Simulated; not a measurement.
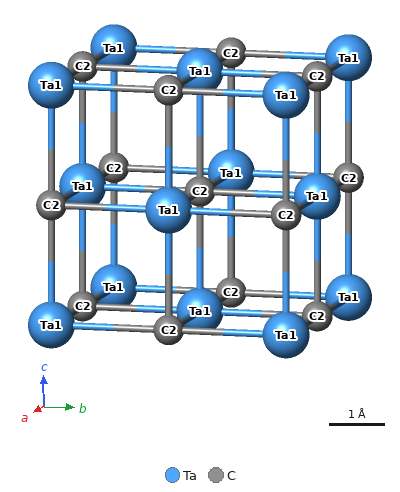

**Figure 1.** The structure (ball-and-stick view of the cell 4 times as large as that of the calculation, set on its symmetry axes, seen slightly off an axis; atoms are numbered from 1 in the order of the input). An atom can appear more than once, as a periodic image. Near neighbours in the periodic cell (some may lie outside the picture): Ta has 6 C at 2.24 Å; C has 6 Ta at 2.24 Å.

# TaC: single-point calculation

- system: TaC (Fm-3m, 2 atoms in the cell)
- method: DFT, PBE, plane waves, PAW, no spin polarisation

The structure derives from an entry of the Crystallography Open Database. Figures and captions count atoms from 1; the log counts them from 0 in places.

### Input
```yaml
crystal:
  lattice:
    - [3.1644852965, 0.0, 0.0]
    - [-1.5822426483, 2.7405246567, 0.0]
    - [1.5822426483, 0.9135082189, 2.583791425]
  atoms:
    - { symbol: Ta, position: [0.0, 0.0, 0.0] }
    - { symbol: C, position: [0.0, 0.5, 0.5] }
basis:
  ecutwfc: 420
kpoints:
  mp_grid: { grid: [12, 12, 13] }
hamiltonian:
  xc: pbe
scf:
  occupations: { method: tetrahedron_uncorrected }
  mixing: { preconditioner: none, algorithm: broyden, beta: 0.2, ndim: 2 }
output:
  forces: true
  eigenvalues: true
  stress: true
```

Run as:
```bash
dft run input.yaml --threads 2 --pin off --max-ram 5120MiB --backend cpu --events-out ev --progress --plain --runs-dir out
```

### Log
```
Warning: crystal.symmetry: narrowed to the stabiliser of the k-point mesh — unitary ops 48 → 4; excluded 44 operations that carry a point of the 12×12×13 mesh (shift [0, 0, 0]) off the mesh (the run samples exactly the mesh kpoints.mp_grid names, as under crystal.symmetry.detect: false, and its converged state has the mesh's symmetry, not the crystal's; ε∞, the Born charges and the force constants of a linear response (`dielectric:` by the response, `phonons.method: dfpt`) are averaged over those of the crystal's operations that the state keeps within a tolerance, where `mesh_tensors`, `unaveraged_element` or `gamma_mean_max_change_ev_ang2` stands beside them; a row that `dielectric.field_direction` solves alone is averaged likewise, with nothing beside; a Γ-centred mesh of equal divisions is mapped onto itself by every operation and keeps the whole group, as does a half-shifted one under kpoints.further_shifts: images)
Engine: dft, x86_64-unknown-linux-gnu
Pseudopotentials: kind: paw
Pseudopotential: Ta, paw, valence charge 13, recommended cutoff 420 eV (normal), Ta.paw
Pseudopotential: C, paw, valence charge 4, recommended cutoff 420 eV (normal), C.paw
Functional definition: PBE
  parameter kappa = 0.804
  parameter beta = 0.06672455060314922
  exchange = pbe_x(kappa = kappa, mu = beta*pi^2/3)
  correlation = pbe_c(beta = beta)
Crystal: 2 atoms, lattice volume = 22.408 Å³
Basis set: ecut = 420 eV, 411 PW (Γ), exchange–correlation on 48×48×48 points (8 copies of the dense FFT grid, shifted against one another)
Bands: 13, of which v1, the nominal top of the filled ones, is band 9 counted from 1 (8 counted from 0)
Symmetry: 4 space group operations
k-points: 511 of 1872
Non-local potential: Ta, projectors of the file, l = 0: 3, l = 1: 2, l = 2: 2, l = 3: 1
Non-local potential: C, projectors of the file, l = 0: 2, l = 1: 2, l = 2: 1
PAW form: soft (Blöchl's): semilocal exchange-correlation on the pseudo side does not see the compensation charge
PAW one-centre angular grid: Ta, 590 points (default); XC on 64 Gauss nodes
PAW one-centre angular grid: C, 110 points (default); XC on 64 Gauss nodes
Initial density: superposition of atomic densities (neutral atoms: chi_scale 0, normalization atom), corrected by the library's trained network
Initial wavefunctions: pseudopotential atomic-orbital guess
Functional: x = pbe(κ = 0.804, μ = 0.2195149727645171), c = pbe(β = 0.06672455060314922)
SCF iter   1: F=—  HF=-10184.332925 eV  |F-HF|=—  |Δ(HF+E_count)|=         —  Δρ=1.64e-3  dr2=3.19e-4  ethr=1.77e-3  ⟨swp⟩=6.2  Hψ=35123  notcnv=0
SCF iter   2: F=—  HF=-10184.333024 eV  |F-HF|=—  |Δ(HF+E_count)|=   9.84e-5  Δρ=1.26e-3  dr2=1.44e-4  ethr=1.88e-6  ⟨swp⟩=2.8  Hψ=17757  notcnv=0  defer=66  κ⁻¹=1.0e0(r=1)
SCF iter   3: F=—  HF=-10184.333132 eV  |F-HF|=—  |Δ(HF+E_count)|=   1.08e-4  Δρ=7.70e-4  dr2=4.51e-5  ethr=8.49e-7  ⟨swp⟩=2.3  Hψ=10524  notcnv=0  defer=66  κ⁻¹=6.7e-2(r=2)
SCF iter   4: F=—  HF=-10184.333182 eV  |F-HF|=—  |Δ(HF+E_count)|=   5.03e-5  Δρ=4.49e-4  dr2=1.48e-5  ethr=2.66e-7  ⟨swp⟩=2.1  Hψ=8764  notcnv=0  defer=66  κ⁻¹=1.9e-1(r=2)
SCF iter   5: F=—  HF=-10184.333210 eV  |F-HF|=—  |Δ(HF+E_count)|=   2.79e-5  Δρ=7.25e-5  dr2=6.81e-7  ethr=8.73e-8  ⟨swp⟩=2.0  Hψ=10951  notcnv=0  defer=66  κ⁻¹=2.4e-1(r=2)
SCF iter   6: F=—  HF=-10184.333210 eV  |F-HF|=—  |Δ(HF+E_count)|=   1.07e-7  Δρ=4.96e-5  dr2=3.32e-7  ethr=4.01e-9  ⟨swp⟩=2.0  Hψ=8390  notcnv=0  defer=66  κ⁻¹=6.3e-3(r=2)
SCF iter   7: F=-10184.333210 eV  HF=-10184.333210 eV  |F-HF|=1.87e-8  |Δ(HF+E_count)|=   5.42e-9  Δρ=1.63e-5  dr2=3.85e-8  ethr=5.88e-10  ⟨swp⟩=3.1  Hψ=27885  notcnv=0
SCF 1 converged in 7 iterations: F = -10184.333210 eV  dr2 = 3.85e-8
  greatest PAW one-centre occupation: 0.999 electrons in one spin orbital (limit 2), on the Ta atom at site 0 (counted from 0), in its partial waves of l = 0
```

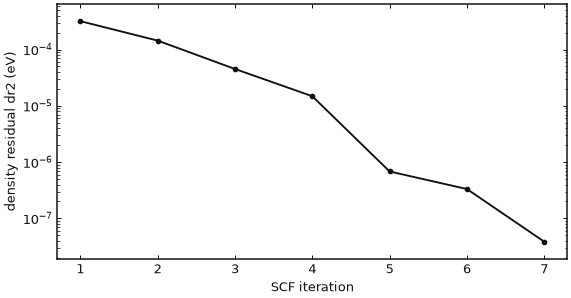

**Figure 2.** Convergence of the self-consistent field: density residual dr2 against the SCF iteration. The residual falls at every step.

```
SCF converged after 7 iterations
Stability not checked: this state was not tested for a lower state beside it, because the mixer in use, unlike msr1, does not test its closes by its own steps (another_mixer; see scf.mixing.algorithm and scf.lower_state_search)
Free energy (F): -10184.333210 eV
Harris-Foulkes:  -10184.333210 eV  (|F-HF|=1.87e-8)
Internal energy: -10184.333102 eV  (E = F + TS)
E sigma→0 (E₀):  -10184.333210 eV
Entropy (-TS):   -0.000108 eV (-0.054 meV/atom)
Fermi energy:    19.776547 eV
--- Per-component energies (eV) ---
  E_band       = -68.817984
  E_kinetic    = 456.290560
  E_local      = -560.988496  (includes V_loc(G=0)·N_el)
  E_nonlocal   = 40.823020
  E_hartree    = 190.189694
  E_xc         = -267.897430
  E_vxc        = -265.475651  (∫ρ·V_xc dr)
  E_paw        = -8495.832473  (= ΣΔE_a)
  E_vpaw       = -119.851739  (= ΣTr[D̂ρ^β])
  E_aug_tail   = 0.000164  (compensation charges beyond the density's cutoff)
  E_ewald      = -1546.918141
  E_smearing   = -0.000108  (= −TS)
  E_closure    = -0.000000  (closes the sum)
  Σ components = -10184.333210   (vs F -10184.333210, Δ=0.00e0)
--- Forces (eV/Å), atoms counted from 1 ---
  atom   1  Ta     0.00000000    -0.00000000     0.00000000
  atom   2  C      0.00000000     0.00000000    -0.00000000
  max |Σ_I F_I| component: 3.94e-31 eV/Å
--- Stress (GPa, compression-positive) ---
        0.484286       0.013025      -0.020835
        0.013025       0.469246      -0.012029
       -0.020835      -0.012029       0.451694
  P = ⅓ Tr σ = 0.4684 GPa (4.684 kbar)
--- Band table (eV; the first three rows and the last of 511) ---
  k-point 0: bands = ["-49.0390", "-15.3126", "-15.3122", "-15.3121", "5.0237", "18.4321", "18.4322", "18.4326", "19.2429", "19.2432", "19.2432", "20.3881", "20.3884"]
  k-point 1: bands = ["-49.0365", "-15.3536", "-15.3167", "-15.3163", "5.1861", "17.6061", "17.9907", "17.9907", "18.9046", "18.9046", "19.7157", "21.4920", "21.4923"]
  k-point 2: bands = ["-49.0297", "-15.4664", "-15.3282", "-15.3278", "5.6549", "16.2845", "16.8873", "16.8873", "19.2722", "19.2723", "20.1824", "23.1771", "23.1773"]
  k-point 510: bands = ["-48.9953", "-15.9890", "-15.3904", "-15.3863", "9.3005", "11.1583", "14.3349", "14.3528", "22.2688", "22.4279", "23.3091", "25.2236", "29.3460"]
```

### Key numbers

```tsv
quantity	value
outcome	converged
space group (tolerance 0.01 Å)	Fm-3m (225)
electrons treated	17
free energy	−10184.3332 eV
Fermi energy	19.777 eV
gap on the k-point mesh	none (metallic)
pressure	0.47 GPa
largest force (length of the vector)	under 0.001 eV/Å
hardware	2 threads of Intel Xeon @ 2.50GHz (Skylake/Cascade Lake), 189 GiB of memory available, shared host
wall time	9.4 s (CPU time 18 s)
peak memory	0.44 GiB
```

### Notes

Settings chosen away from the usual ones: scf.mixing.preconditioner set to none; scf.occupations.width removed; scf.occupations.method set to tetrahedron_uncorrected (from gaussian); scf.mixing.algorithm set to broyden; scf.mixing.beta set to 0.2; scf.mixing.ndim set to 2. The program warns: the k-point mesh lowers the symmetry that the run can use. Spin–orbit coupling is left out, which matters for Ta.
